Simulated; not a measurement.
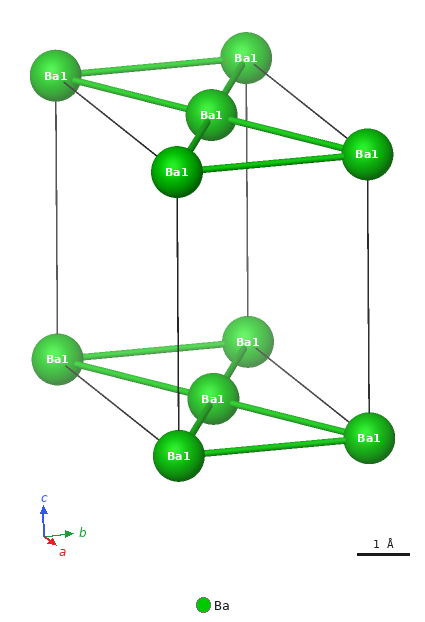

*The input geometry (ball-and-stick view of the cell 2 times as large as that of the calculation, set on its symmetry axes, seen slightly off an axis; atoms are numbered from 1 in the order of the input). An atom can appear more than once, as a periodic image.*

Near neighbours in the periodic cell (some may lie outside the picture): Ba has 6 Ba at 3.91 to 4.14 Å.

Single-point calculation, with input and output: Ba

System: Ba (C2/m, 1 atom in the cell).
Method: DFT r2SCAN, scalar-relativistic, plane waves, PAW, no spin polarisation.

The structure derives from an entry of the Crystallography Open Database. It belongs to a series of runs on one base structure; here: strain -0.0200 x Voigt [0, 0, 0, 1, 0, 0], atoms carried along. Figures and captions count atoms from 1; the log counts them from 0 in places.

## The input
```yaml
crystal:
  lattice:
    - [1.955, -3.65, 0.0365]
    - [1.955, 3.65, -0.0365]
    - [0.0, -0.057, 5.7]
  atoms:
    - { symbol: Ba, position: [0.0, 0.0, 0.0] }
basis:
  ecutwfc: 500
kpoints:
  mp_grid: { grid: [14, 14, 8] }
hamiltonian:
  xc: r2scan
scf:
  occupations: { method: gaussian, width: 0.15 }
output:
  forces: true
  stress: true
  eigenvalues: true
  write_density: true
  write_potential: true
  elf: true
  volumetric_format: npy
```

Launch command:
```bash
dft run input.yaml --threads 1 --pin off --max-ram 2560MiB --backend cpu --events-out ev --progress --plain --runs-dir out
```

## Log
```
Engine: dft, aarch64-unknown-linux-gnu
Pseudopotentials: kind: paw
Pseudopotential: Ba, paw, valence charge 10, recommended cutoff 500 eV (meta_gga), Ba.paw
Functional definition: r2SCAN
  parameter k0 = 0.174
  parameter k1 = 0.065
  parameter a1 = 4.9479
  exchange = r2scan_x(k0 = k0, k1 = k1, a1 = a1)
  correlation = r2scan_c
Crystal: 1 atoms, lattice volume = 81.339 Å³
Basis set: ecut = 500 eV, 2073 PW (Γ), exchange–correlation on 128×128×180 points (64 copies of the dense FFT grid, shifted against one another)
Bands: 9, of which v1, the nominal top of the filled ones, is band 5 counted from 1 (4 counted from 0)
Symmetry: 4 space group operations
Space group: C2/m (ITA 12), of the structure as read, at distance tolerance 4.3e-5 Å
k-points: 429 of 1568
Non-local potential: Ba, projectors of the file, l = 0: 3, l = 1: 2, l = 2: 2, l = 3: 2
PAW form: soft (Blöchl's): semilocal exchange-correlation on the pseudo side does not see the compensation charge
PAW frozen core: Ba, regenerated for the run's functional (the file was generated under x = pbe(κ = 0.804, μ = 0.2195149727645171), c = pbe(β = 0.06672455060314922))
PAW one-centre angular grid: Ba, 302 points (default); XC on 160 Gauss nodes
Initial density: superposition of atomic densities (neutral atoms: chi_scale 0, normalization atom), corrected by the library's trained network
Initial wavefunctions: pseudopotential atomic-orbital guess
Functional: x = r2scan, c = r2scan; τ floored in thin density (d = 2e-4 eV/Å³)
SCF iter   1: F=—  HF=-5963.757406 eV  |F-HF|=—  |Δ(HF+E_count)|=         —  Δρ=2.91e-3  dr2=2.09e-2  dr2_τ=1.41e-3  ethr=1.77e-3  ⟨swp⟩=7.2  Hψ=36390  notcnv=0
preconditioner: auto → none  [metal: Δε(μ)=0.007 eV  Ē_g=2.439 eV  σ=0.150 eV  W_gap=0.03  n_scr=8 (ndim 8)  ℏωp=5.8 eV  f_vac=0.000  D(μ)=2.56/eV (n_scr^D=22)  sad-step TF]
SCF iter   2: F=—  HF=-5963.835347 eV  |F-HF|=—  |Δ(HF+E_count)|=   7.79e-2  Δρ=2.67e-3  dr2=3.47e-2  dr2_τ=1.45e-4  ethr=2.09e-4  ⟨swp⟩=2.0  Hψ=10699  notcnv=0  defer=2
SCF iter   3: F=—  HF=-5963.831784 eV  |F-HF|=—  |Δ(HF+E_count)|=   3.56e-3  Δρ=1.18e-3  dr2=2.09e-3  dr2_τ=1.56e-4  ethr=2.09e-4  ⟨swp⟩=3.0  Hψ=6782  notcnv=0  defer=2
SCF iter   4: F=—  HF=-5963.833783 eV  |F-HF|=—  |Δ(HF+E_count)|=   2.00e-3  Δρ=6.78e-4  dr2=1.62e-3  dr2_τ=8.76e-6  ethr=2.09e-5  ⟨swp⟩=2.3  Hψ=4796  notcnv=0  defer=2
SCF iter   5: F=—  HF=-5963.834078 eV  |F-HF|=—  |Δ(HF+E_count)|=   2.96e-4  Δρ=2.00e-4  dr2=1.58e-4  dr2_τ=4.54e-7  ethr=1.62e-5  ⟨swp⟩=2.0  Hψ=4552  notcnv=0  defer=2
SCF iter   6: F=—  HF=-5963.834139 eV  |F-HF|=—  |Δ(HF+E_count)|=   6.10e-5  Δρ=3.34e-5  dr2=1.37e-6  dr2_τ=1.28e-8  ethr=1.58e-6  ⟨swp⟩=2.7  Hψ=5796  notcnv=0  defer=2
SCF iter   7: F=—  HF=-5963.834144 eV  |F-HF|=—  |Δ(HF+E_count)|=   4.72e-6  Δρ=1.02e-5  dr2=1.47e-7  dr2_τ=2.45e-9  ethr=1.37e-8  ⟨swp⟩=2.3  Hψ=6187  notcnv=0  defer=2
SCF iter   8: F=-5963.834144 eV  HF=-5963.834144 eV  |F-HF|=9.64e-9  |Δ(HF+E_count)|=   2.17e-7  Δρ=1.54e-6  dr2=2.55e-9  dr2_τ=7.03e-11  ethr=1.00e-9  ⟨swp⟩=11.3  Hψ=36693  notcnv=0
SCF 1 converged in 8 iterations: F = -5963.834144 eV  dr2 = 2.55e-9
  greatest PAW one-centre occupation: 0.952 electrons in one spin orbital (limit 2), on the Ba atom at site 0 (counted from 0), in its partial waves of l = 0
```

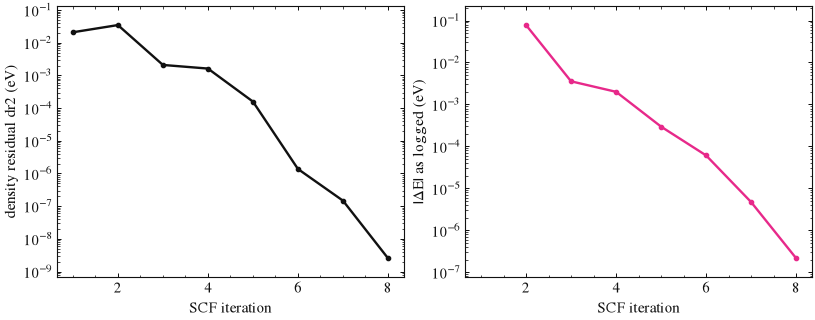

*Convergence of the self-consistent field: density residual dr2 and size of the energy change against the SCF iteration.*

The residual falls almost steadily, with no more than small rises.

```
SCF converged after 8 iterations
Free energy (F): -5963.834144 eV
Harris-Foulkes:  -5963.834144 eV  (|F-HF|=9.64e-9)
Internal energy: -5963.805838 eV  (E = F + TS)
E sigma→0 (E₀):  -5963.819991 eV
Entropy (-TS):   -0.028307 eV (-28.307 meV/atom)
Fermi energy:    4.044718 eV
--- Per-component energies (eV) ---
  E_band       = -110.642031
  E_kinetic    = 166.669762
  E_local      = -508.013055  (includes V_loc(G=0)·N_el)
  E_nonlocal   = 56.060466
  E_hartree    = 173.660639
  E_xc         = -154.761235
  E_vxc        = -144.658254  (∫ρ·V_xc dr)
  E_paw        = -5251.669254  (= ΣΔE_a)
  E_vpaw       = -35.381440  (= ΣTr[D̂ρ^β])
  E_aug_tail   = -0.000001  (compensation charges beyond the density's cutoff)
  E_vtau       = 7.359054  (kinetic-family band-sum trace: ∫τ·v_τ [+ j·A + Jᵃ·Aᵃ] dr)
  E_ewald      = -445.823576
  E_core_change = 0.070416  (= ΣΔE_core)
  E_smearing   = -0.028307  (= −TS)
  E_closure    = 0.000000  (closes the sum)
  Σ components = -5963.834144   (vs F -5963.834144, Δ=0.00e0)
--- Forces (eV/Å), atoms counted from 1 ---
  atom   1  Ba     0.00000000     0.00000000     0.00000000
  max |Σ_I F_I| component: 1.54e-32 eV/Å
--- Stress (GPa, compression-positive) ---
        2.670084       0.000000      -0.000000
        0.000000       1.404094      -0.044308
       -0.000000      -0.044308      -2.345740
  P = ⅓ Tr σ = 0.5761 GPa (5.761 kbar)
--- Band table (eV; the first three rows and the last of 429) ---
  k-point 0: bands = ["-26.1386", "-10.9762", "-10.5031", "-10.4415", "1.5778", "4.0423", "5.7315", "6.6894", "7.2775"]
  k-point 1: bands = ["-26.1386", "-10.9795", "-10.5030", "-10.4414", "1.6573", "4.0200", "5.7361", "6.6940", "7.1504"]
  k-point 2: bands = ["-26.1384", "-10.9875", "-10.5028", "-10.4412", "1.8720", "3.9406", "5.7469", "6.7050", "6.8676"]
  k-point 428: bands = ["-26.0608", "-11.2651", "-10.8829", "-10.5802", "3.5358", "3.8211", "6.6605", "6.8455", "7.5303"]
```

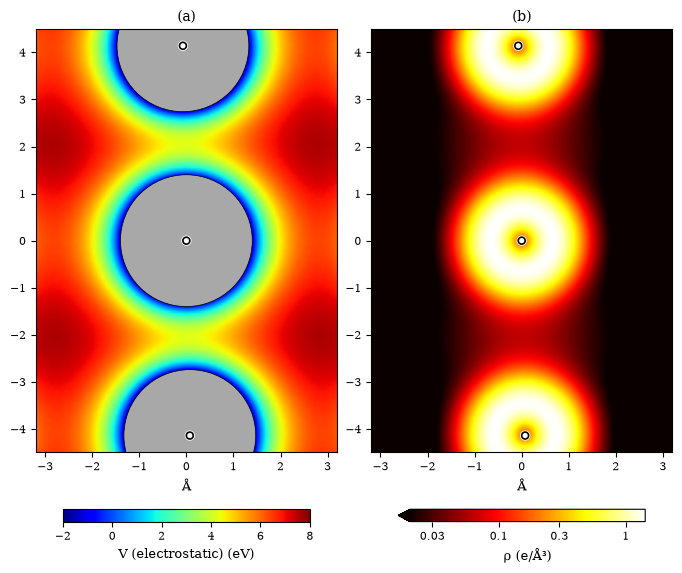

*(a) electrostatic potential (local pseudopotential plus Hartree) felt by an electron; (b) valence electron density on the (11̄0) plane of the conventional cell. Circles mark the nuclei in the plane (Ba). Grey discs, where drawn, cover atomic cores.*

Ba–Ba (4.14 Å): the density is about 0.06 e/Å³ at the midpoint. Away from the nuclei the density in this plane falls to 0.01 e/Å³ at its lowest. Outside the cores the potential energy rises away from the atoms and is highest about 3.5 Å from the nearest atoms; outside the discs it spans about 9 eV, and its zero is arbitrary. The fields are those of the smooth PAW valence density.

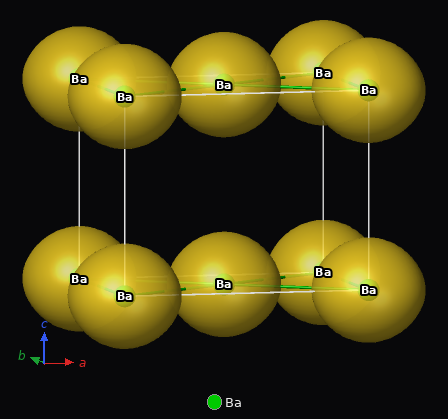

*Isosurface of the valence pseudo-density at 0.1 e/Å³ (yellow), seen slightly off an axis. Sticks mark near contacts. The outline is the cell set on symmetry axes.*

At this value the density breaks into separate islands; it holds about 80 % of the electrons treated as valence (semicore included). It is pinched off along the Ba–Ba (3.91 Å) and Ba–Ba (4.14 Å) contacts. On the grid the lowest density along these lines, outside the cores, is 0.07 e/Å³ (Ba–Ba, 3.91 Å) and 0.06 e/Å³ (Ba–Ba, 4.14 Å).

## Key numbers

```csv
quantity,value
outcome,converged
space group (tolerance 0.01 Å),C2/m (12)
electrons treated,10
free energy,−5963.8341 eV
Fermi energy,4.045 eV
gap on the k-point mesh,none (metallic)
pressure,0.58 GPa
largest force (length of the vector),under 0.001 eV/Å
hardware,"1 thread of Arm Neoverse V1, 24 GiB of memory available, shared host"
wall time,77 s
peak memory,0.84 GiB
```
